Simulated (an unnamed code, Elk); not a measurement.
# Optical response of a layer of GeSe (model structure), part 2 of 2

Wanted: the polarisability per area and the absorbance of a GeSe (model structure) sheet. The cell was made here by substitution or stacking, whether or not such a phase is known. The cell is first relaxed with the unnamed code.

Elk 11.2.3 (patched build); DFT, PBE, all-electron APW+lo, Dirac cores, scalar-relativistic bands, independent-particle optical response without local fields.

So far: Set-up; Relaxation.

### Step 3. Ground state

First the ground state: is it a metal or has it a gap?

This step: DFT, PBE, all-electron APW+lo, Dirac cores, scalar-relativistic bands, ground state (Elk 11.2.3 (patched build)).

The cell differs from the one that the last finished run ended in (c 29.484 → 18.681 Å).

elk.in

```
tasks
  0
  120

xctype
  20

nempty
  11

lorbcnd
  .true.

rgkmax
  7.0

swidth
  0.0018375

maxscl
  100

epsengy
  1e-05

sppath
  './'

avec
  8.1316881752 0.0000000000 0.0000000000
  0.0000000000 7.5065473672 0.0000000000
  0.0000000000 0.0000000000 35.3020489452

atoms
  2
  'Se.in'
  2
  0.1107494455 1.0000000000 0.4307047193   0.000 0.000 0.000
  0.6107494455 0.5000000000 0.5692952807   0.000 0.000 0.000
  'Ge.in'
  2
  0.0192505545 0.0000000000 0.5651276338   0.000 0.000 0.000
  0.5192505545 0.5000000000 0.4348723662   0.000 0.000 0.000

ngridk
  8 8 1

vkloff
  0.5000 0.5000 0.0000
```

Command:

```sh
$ OMP_NUM_THREADS=2 elk
```

Numbers of over 12 decimals in the logs are rounded to 6 here.

What it wrote:

```text
┌─────────────────────────┐
│ Elk code version 11.2.3 │
└─────────────────────────┘

All units are atomic (Hartree, Bohr, etc.)

┌─────────────────────────────────────────────────┐
│ Ground-state run starting from atomic densities │
└─────────────────────────────────────────────────┘

Lattice vectors :
   8.131688175       0.000000000       0.000000000
   0.000000000       7.506547367       0.000000000
   0.000000000       0.000000000       35.30204895

Reciprocal lattice vectors :
  0.7726790762       0.000000000       0.000000000
   0.000000000      0.8370273309       0.000000000
   0.000000000       0.000000000      0.1779835872

Unit cell volume      :    2154.868926
Brillouin zone volume :   0.1151115088

Muffin-tin inner radius fraction :   0.1000000000E-01

Nuclei treated as point charges

Species : 1 (Se)
 parameters loaded from : Se.in
 name : selenium
 nuclear charge    :   -34.00000000
 electronic charge :    34.00000000
 atomic mass :    143935.2749
 muffin-tin radius :    2.376689938
 number of radial points in muffin-tin :    993
 inner part over the whole radius :   0.9847090778E-02
 number on inner part of muffin-tin    :    702
 approximate nuclear radius :   0.7785908700E-04
 number of mesh points to nuclear radius :    343
 atomic positions (lattice), magnetic fields (Cartesian) :
  1 :   0.00000000  0.00000000  0.00000000    0.00000000  0.00000000  0.00000000
  2 :   0.50000000  0.50000000  0.13859056    0.00000000  0.00000000  0.00000000

Species : 2 (Ge)
 parameters loaded from : Ge.in
 name : germanium
 nuclear charge    :   -32.00000000
 electronic charge :    32.00000000
 atomic mass :    132414.6196
 muffin-tin radius :    2.376689938
 number of radial points in muffin-tin :    993
 inner part over the whole radius :   0.9935039971E-02
 number on inner part of muffin-tin    :    702
 approximate nuclear radius :   0.7637961215E-04
 number of mesh points to nuclear radius :    340
 atomic positions (lattice), magnetic fields (Cartesian) :
  1 :   0.90850111  0.00000000  0.13442291    0.00000000  0.00000000  0.00000000
  2 :   0.40850111  0.50000000  0.00416765    0.00000000  0.00000000  0.00000000

Total number of atoms per unit cell :    4
Total muffin-tin volume :    224.9397370
 ratio of muffin-tin to unit cell volume :   0.1043867375

Spin treatment :
 spin-unpolarised

Number of Bravais lattice symmetries :    8
Number of crystal symmetries         :    4
Crystal has no inversion symmetry
Complex Hermitian eigensolver will be used

k-point grid :      8     8     1
k-point offset :   0.5000000000      0.5000000000       0.000000000
k-point set is reduced with full crystal symmetry group
Total number of k-points :       32

Muffin-tin radius times maximum |G+k| :    7.000000000
 using average radius
Maximum |G+k| for APW functions       :    2.945272704
Maximum (1/2)|G+k|²                   :    4.337315651
Maximum |G| for potential and density :    12.00000000
Constant for pseudocharge density :    7
 order of it for each species :   14  14
 order of it for pair densities of each species (exact exchange by exxq0 0: 14) :   10  10
Radial integration step length :    1

G-vector grid sizes :     32    30   135
Number of G-vectors :    62957

Maximum angular momentum used for
 APW functions            :    8
 outer part of muffin-tin :    6
 inner part of muffin-tin :    2

Total nuclear charge    :   -132.0000000
Total core charge       :    72.00000000
Total valence charge    :    60.00000000
Total excess charge     :    0.000000000
Total electronic charge :    132.0000000

Effective Wigner radius, rₛ :    1.573690921

Number of empty states         :     44
Total number of valence states :     75
Total number of core states    :     72

Conduction state local-orbitals added automatically
Third-order local-orbitals added for an l without core states : F
Total number of local-orbitals :    256

Exchange-correlation functional :     20     0     0
 Perdew-Burke-Ernzerhof, Phys. Rev. Lett. 77, 3865 (1996)
 gradient requirement :    1
 generalised gradient approximation (GGA)

Smearing type :    3
 Fermi-Dirac
Smearing width :   0.1837500000E-02
Effective electronic temperature (K) :    580.2366081

Mixing type :    3
 Broyden mixing, J. Phys. A: Math. Gen. 17, L317 (1984)

Kohn-Sham potential initialised from atomic data

┌──────────────────────────────┐
│ Self-consistent loop started │
└──────────────────────────────┘

┌─────────────────┐
│ Loop number : 1 │
└─────────────────┘

Energies :
 Fermi                       :    -0.106549
 sum of occupied eigenvalues :     -5272.7899659684
 electron kinetic            :      9264.4555834322
 core electron kinetic       :      8533.4812284311
 Coulomb                     :     -17988.179793335
 Coulomb potential           :     -14090.751122892
 nuclear-nuclear             :      1910.0334803152
 electron-nuclear            :     -25711.949624291
 Hartree                     :      5813.7363506406
 Madelung                    :     -10942.804231889
 xc potential                :     -446.49442650881
 exchange                    :     -329.11745366209
 correlation                 :     -6.444151
 electron entropic           :    -0.14415599490414E-08
 total energy                :     -9059.2858144836

Density of states at Fermi energy :   0.2501968372E-04
 (states/Hartree/unit cell)

Estimated indirect band gap :   0.5837216287E-01
 from k-point 5 to k-point 25
Estimated direct band gap   :   0.5852983883E-01
 at k-point 4

Charges :
 core                        :    72.00000000
 valence                     :    60.00000000
 interstitial                :    6.716232976
 muffin-tins (core leakage)
  species : 1 (Se)
   atom 1                    :    32.48652595     (  0.6745267275E-04)
   atom 2                    :    32.48652595     (  0.6745267275E-04)
  species : 2 (Ge)
   atom 1                    :    30.15535757     (  0.3806951947E-03)
   atom 2                    :    30.15535757     (  0.3806951947E-03)
 total in muffin-tins        :    125.2837670
 total calculated charge     :    131.9994135
 total charge                :    132.0000000
 error                       :   0.5864711167E-03

┌─────────────────┐
│ Loop number : 2 │
└─────────────────┘

Energies :
 Fermi                       :    -0.105923
 sum of occupied eigenvalues :     -5272.6974688074
 electron kinetic            :      9263.9561333277
 core electron kinetic       :      8533.1798439413
 Coulomb                     :     -17988.152675431
 Coulomb potential           :     -14090.778473823
 nuclear-nuclear             :      1910.0334803152
 electron-nuclear            :     -25711.867590874
 Hartree                     :      5813.6814351281
 Madelung                    :     -10942.763438520
 xc potential                :     -445.87512831234
 exchange                    :     -329.11588028861
 correlation                 :     -6.444130
 electron entropic           :    -0.14678067261194E-08
 total energy                :     -9059.7565521139

Density of states at Fermi energy :   0.2550183430E-04
 (states/Hartree/unit cell)

Estimated indirect band gap :   0.5832055625E-01
 from k-point 5 to k-point 25
Estimated direct band gap   :   0.5844244715E-01
 at k-point 4

Charges :
 core                        :    72.00000000
 valence                     :    60.00000000
 interstitial                :    6.717355314
 muffin-tins (core leakage)
  species : 1 (Se)
   atom 1                    :    32.48414378     (  0.6746822559E-04)
   atom 2                    :    32.48414378     (  0.6746822559E-04)
  species : 2 (Ge)
   atom 1                    :    30.15717856     (  0.3805879785E-03)
   atom 2                    :    30.15717856     (  0.3805879785E-03)
 total in muffin-tins        :    125.2826447
 total calculated charge     :    131.9994127
 total charge                :    132.0000000
 error                       :   0.5872697415E-03

RMS change in Kohn-Sham potential (target) :   0.1607726280     (  0.1000000000E-05)
Absolute change in total energy (target)   :   0.4707376303     (  0.1000000000E-04)

[... 12 loops left out ...]

┌──────────────────┐
│ Loop number : 15 │
└──────────────────┘

Energies :
 Fermi                       :    -0.44323477550712E-01
 sum of occupied eigenvalues :     -5264.2737936209
 electron kinetic            :      9263.5173282525
 core electron kinetic       :      8532.4340779746
 Coulomb                     :     -17986.702542130
 Coulomb potential           :     -14091.279847435
 nuclear-nuclear             :      1910.0334803152
 electron-nuclear            :     -25708.426424139
 Hartree                     :      5811.6904016938
 Madelung                    :     -10941.062618412
 xc potential                :     -436.51127443834
 exchange                    :     -329.05649225720
 correlation                 :     -6.442050
 electron entropic           :    -0.29764936962017E-08
 total energy                :     -9058.6837566013

Density of states at Fermi energy :   0.5413768681E-04
 (states/Hartree/unit cell)

Estimated indirect band gap :   0.5491278043E-01
 from k-point 4 to k-point 4
Estimated direct band gap   :   0.5491278043E-01
 at k-point 4

Charges :
 core                        :    72.00000000
 valence                     :    60.00000000
 interstitial                :    6.706977590
 muffin-tins (core leakage)
  species : 1 (Se)
   atom 1                    :    32.39569403     (  0.6751979675E-04)
   atom 2                    :    32.39569403     (  0.6751979675E-04)
  species : 2 (Ge)
   atom 1                    :    30.25081717     (  0.3755029830E-03)
   atom 2                    :    30.25081717     (  0.3755029830E-03)
 total in muffin-tins        :    125.2930224
 total calculated charge     :    131.9993714
 total charge                :    132.0000000
 error                       :   0.6285657138E-03

RMS change in Kohn-Sham potential (target) :   0.4899200444E-07 (  0.1000000000E-05)
Absolute change in total energy (target)   :   0.3743305570E-05 (  0.1000000000E-04)

Convergence targets achieved

┌──────────────────┐
│ Loop number : 16 │
└──────────────────┘

Energies :
 Fermi                       :    -0.44323454564691E-01
 sum of occupied eigenvalues :     -5264.2737905622
 electron kinetic            :      9263.5173315721
 core electron kinetic       :      8532.4340795597
 Coulomb                     :     -17986.702542191
 Coulomb potential           :     -14091.279848345
 nuclear-nuclear             :      1910.0334803152
 electron-nuclear            :     -25708.426423148
 Hartree                     :      5811.6904006411
 Madelung                    :     -10941.062618019
 xc potential                :     -436.51127378907
 exchange                    :     -329.05649226522
 correlation                 :     -6.442050
 electron entropic           :    -0.29764921109826E-08
 total energy                :     -9058.6837533486

Density of states at Fermi energy :   0.5413765584E-04
 (states/Hartree/unit cell)

Estimated indirect band gap :   0.5491278251E-01
 from k-point 4 to k-point 4
Estimated direct band gap   :   0.5491278251E-01
 at k-point 4

Charges :
 core                        :    72.00000000
 valence                     :    60.00000000
 interstitial                :    6.706977371
 muffin-tins (core leakage)
  species : 1 (Se)
   atom 1                    :    32.39569406     (  0.6751979495E-04)
   atom 2                    :    32.39569406     (  0.6751979495E-04)
  species : 2 (Ge)
   atom 1                    :    30.25081725     (  0.3755029877E-03)
   atom 2                    :    30.25081725     (  0.3755029877E-03)
 total in muffin-tins        :    125.2930226
 total calculated charge     :    131.9993714
 total charge                :    132.0000000
 error                       :   0.6285658585E-03

┌──────────────────────────────┐
│ Self-consistent loop stopped │
└──────────────────────────────┘

Warning : core states of species 2 leak from the muffin-tin :   0.3755029877E-03

Warning : the occupied levels lie far from the species files' linearisation energy :   0.3527895231

Wrote STATE.OUT
```

Numbers from this step:

| Quantity | Value |
| --- | --- |
| total energy | -9059 Ha |
| Fermi energy | -1.206 eV |
| DOS at the Fermi level | 1.99e-6 states/eV/cell |
| gap on the k-mesh | 1.494 eV |
| direct gap on the mesh | 1.494 eV |

There is a gap, 1.49 eV on this mesh (points off the mesh can give less), so no carriers' term is needed.

### Step 4. Independent particles

With the density converged, the vertical transitions are summed over the zone.

This step: DFT, PBE, all-electron APW+lo, Dirac cores, scalar-relativistic bands, independent-particle optical response without local fields (Elk 11.2.3 (patched build)).

elk.in, as its differences from that of step 3:

```diff
@@ -1,4 +1,7 @@
 tasks
-  0
-  120
+  121
+
+optcomp
+  1 1
+  3 3
 
@@ -17,9 +20,7 @@
 swidth
-  0.0018375
+  0.0073499
 
-maxscl
-  100
-
-epsengy
-  1e-05
+wplot
+  400 100 0
+  0.0 1.10248
```

Command:

```sh
$ OMP_NUM_THREADS=2 elk
```

What it wrote:

```text
┌─────────────────────────────────┐
│ Elk code version 11.2.3 started │
└─────────────────────────────────┘

Info(readinput): the functional depends on the density's gradient
 muffin-tin radial points multiplied by    2.00000
 (not where nrmtscf is given)

┌────────────────────┐
│ Current task : 121 │
└────────────────────┘
Info(checkmt): changed muffin-tin radius of species 1 (Se) from   2.4000 to   2.3767
Info(checkmt): changed muffin-tin radius of species 2 (Ge) from   2.4000 to   2.3767

Info(findsymcrys): atomic basis shift (lattice) :
  0.8892505545       0.000000000      0.5692952807
See GEOMETRY.OUT for new atomic positions

Info(dielectric):
 dielectric tensor written to EPSILON_ij.OUT
 optical conductivity written to SIGMA_ij.OUT
 for components
  i = 1, j = 1
  i = 3, j = 3

┌──────────────────┐
│ Elk code stopped │
└──────────────────┘
```

Numbers from this step:

- static polarisability along x: 8.624 Å

The absorbance of the free sheet, E ∥ x has structure finer than the step of the table below, so its rows give means over 1 eV, whole bins alone (the curve runs from 0 to 15.4 eV). Peaks (eV: height): 2.3: 17.4, 3.5: 18.6, 8.3: 9.77.

Sum at mesh points, not converged in k; values under the direct gap are tails of Lorentzian lines. The absorbance of the free sheet, E ∥ x by photon energy; means over each step:

| photon energy (eV) | absorbance of the free sheet, E ∥ x (%) |
| --- | --- |
| 1 | 1.45 |
| 2 | 11.1 |
| 3 | 16.0 |
| 4 | 12.9 |
| 5 | 9.17 |
| 6 | 6.49 |
| 7 | 5.88 |
| 8 | 7.70 |
| 9 | 7.48 |
| 10 | 5.50 |
| 11 | 4.74 |
| 12 | 3.57 |
| 13 | 2.80 |
| 14 | 2.51 |

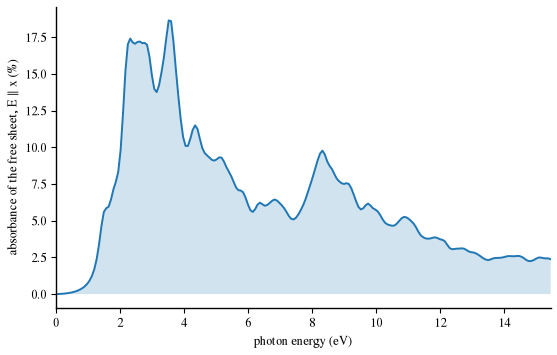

Absorbance of the free sheet, E ∥ x against photon energy.

The Im polarisability per area, E ∥ x has structure finer than the step of the table below, so its rows give means over 1 eV, whole bins alone (the curve runs from 0 to 15.4 eV). Peaks (eV: height): 2.2: 14.5, 3.5: 10.3.

Sum at mesh points, not converged in k; values under the direct gap are tails of Lorentzian lines. Im polarisability per area, E ∥ x against photon energy; means over each step:

| photon energy (eV) | Im polarisability per area, E ∥ x (Å) |
| --- | --- |
| 1 | 1.91 |
| 2 | 9.65 |
| 3 | 10.2 |
| 4 | 6.08 |
| 5 | 3.21 |
| 6 | 1.84 |
| 7 | 1.41 |
| 8 | 1.64 |
| 9 | 1.42 |
| 10 | 0.919 |
| 11 | 0.714 |
| 12 | 0.487 |
| 13 | 0.350 |
| 14 | 0.289 |

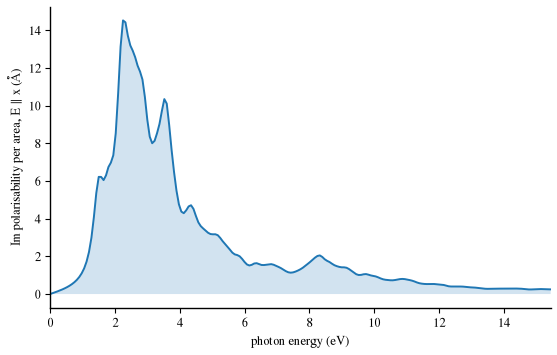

Im polarisability per area, E ∥ x against photon energy.

### Step 5. Outcome

* static polarisability along x: 8.62 Å

At this level (PBE, independent particles) the GeSe sheet has a static in-plane polarisability of 8.62 Å and absorbs 17.0 % of green light at normal incidence. On the mesh the gap is 1.49 eV and the least direct gap 1.49 eV. Excitons and phonon-assisted transitions are missing, and so are local fields; PBE gaps are as a rule too small, which pulls the onset down and the polarisability up. The curves end at 15 eV, about where the summed bands run out. In the base run the cell is 18.7 Å high, and the in-plane polarisability is (ε − 1) times that height over 4π; a run in another cell uses its own height. The sum runs over mesh points 0.20 Å⁻¹ apart with no interpolation, so peaks are partly noise of the mesh and static values carry its error. The mesh is shifted off Γ, so gaps read from it can miss the band edges. Besides steps told in other documents, this task had 4 steps that ran out of time; those not told in a step above aren't shown.

[Machine, clock and banner lines and Python warnings are left out of the logs.]

[Logs are printed without paths, hosts, clocks, repeated set-up lines and the standing remarks that a program may print on its own settings, such as how far it seeks lower states.]

[Hosts, paths, dates, database ids (printed as entryN), source tags and the programs' standing remarks are cut or masked in the printed files.]
